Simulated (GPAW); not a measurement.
Consider CaO (Lime, Fm-3m).

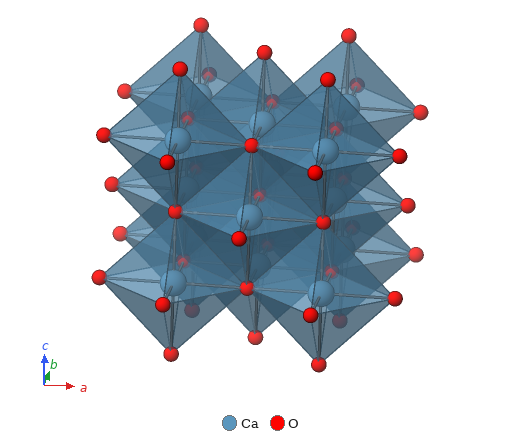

The structure (calcium blue, oxygen red). Some periodic images of atoms are drawn too.

```cif
data_structure
_symmetry_space_group_name_H-M 'P 1'
_symmetry_Int_Tables_number 1
_cell_length_a 3.4033
_cell_length_b 3.4033
_cell_length_c 3.4033
_cell_angle_alpha 60.000
_cell_angle_beta 60.000
_cell_angle_gamma 60.000
_cell_volume 27.87
loop_
_atom_site_label
_atom_site_type_symbol
_atom_site_fract_x
_atom_site_fract_y
_atom_site_fract_z
_atom_site_occupancy
Ca1 Ca 0.00000 0.00000 0.00000 1
O2 O 0.50000 0.50000 0.50000 1
```

Absorber: atom 2, with 6 Ca at 2.41 Å (octahedral, site symmetry m-3m). Method: GPAW, PBE, full core hole (charged cell), 12-atom cell with 5.9 Å between holes, 5×5×4 k points, dipole transitions, Gaussian full width 0.9 eV up to 4 eV, rising linearly to 3.5 eV at 25 eV.

Q: Where do the maxima of the O K edge fall?

Main maxima up to 24 eV above the zero (height): 2.9 eV (2.86), 5.7 eV (1.81), 10.0 eV (1.22), 13.7 eV (0.80) and 22.8 eV (2.17). A K edge sees empty p states on the absorber. The total-energy difference plus the lowest empty eigenvalue puts the zero at 539.08 eV. One term is added: -8.91 eV, since the hole is spin-paired here and a spin-polarised one costs that much less in the free atom (computed apart). The photon energy is then 530.17 eV. The functional and the charged cell's background leave an error of a few eV in such absolute values.

The O K spectrum (energy from the lowest empty level; intensity scaled to a mean of 1 over the first 20 eV):

```csv
E (eV),intensity
-2.0,0.00
-0.5,0.00
1.0,0.54
2.5,2.73
4.0,1.35
5.5,1.76
7.0,0.84
8.5,0.72
10.0,1.22
11.5,0.70
13.0,0.71
14.5,0.66
16.0,0.42
17.5,0.53
19.0,0.69
20.5,1.30
22.0,2.02
23.5,2.05
25.0,1.18
26.5,0.50
```

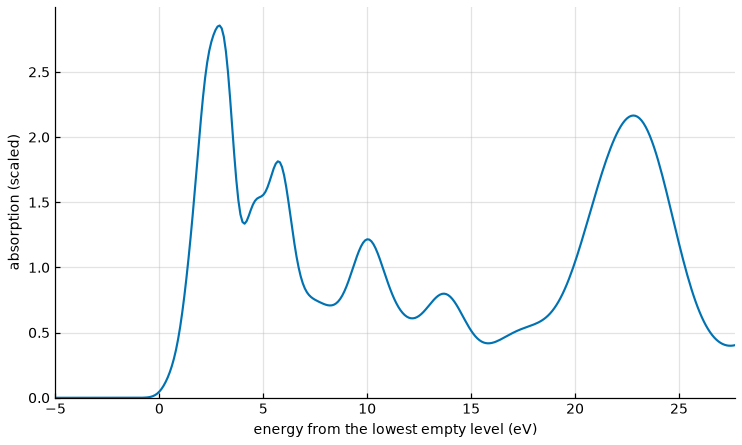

The O K edge.

The holes are only 5.9 Å apart, so the shape is probably not converged with cell size; no larger cell was run here. The mesh is coarse (0.28 Å⁻¹ between points), so small maxima may be mesh ripples. Lifetime broadening is put in by hand, and intensities beyond about 20 eV depend on it and on the partial waves. The structure is a published determination, not relaxed.

Run times and hardware (GPAW, PBE, CaO, cutoff 500 eV), all on 1 thread of Arm Neoverse V2, shared host:

| run | atoms | k-mesh | spectrum's k-mesh | empty bands | core hole | wall time |
| --- | --- | --- | --- | --- | --- | --- |
| SCF | 2 | 9×9×9 | – | – | – | 12 s |
| core-level spectrum | 12 | 4×4×3 | 5×5×4 | 102 | FCH | 13 min |

[Banner, clock and machine lines of the logs are left out without a mark of their own.]

[Logs are printed without paths, hosts, clocks, repeated set-up lines and the standing remarks that a program may print on its own settings, such as how far it seeks lower states.]

[Hosts, paths, dates, database ids (printed as entryN), source tags and the programs' standing remarks are cut or masked in the printed files.]

[Lists of maxima count a maximum above −3 eV only where it reaches 4 % of the highest in the window and stands out from its surroundings by 2 % of it (1.5 % where it reaches 55 %); shoulders and weaker maxima are passed over, and of the rest the first, up to two pre-edge ones and the few strongest are named.]
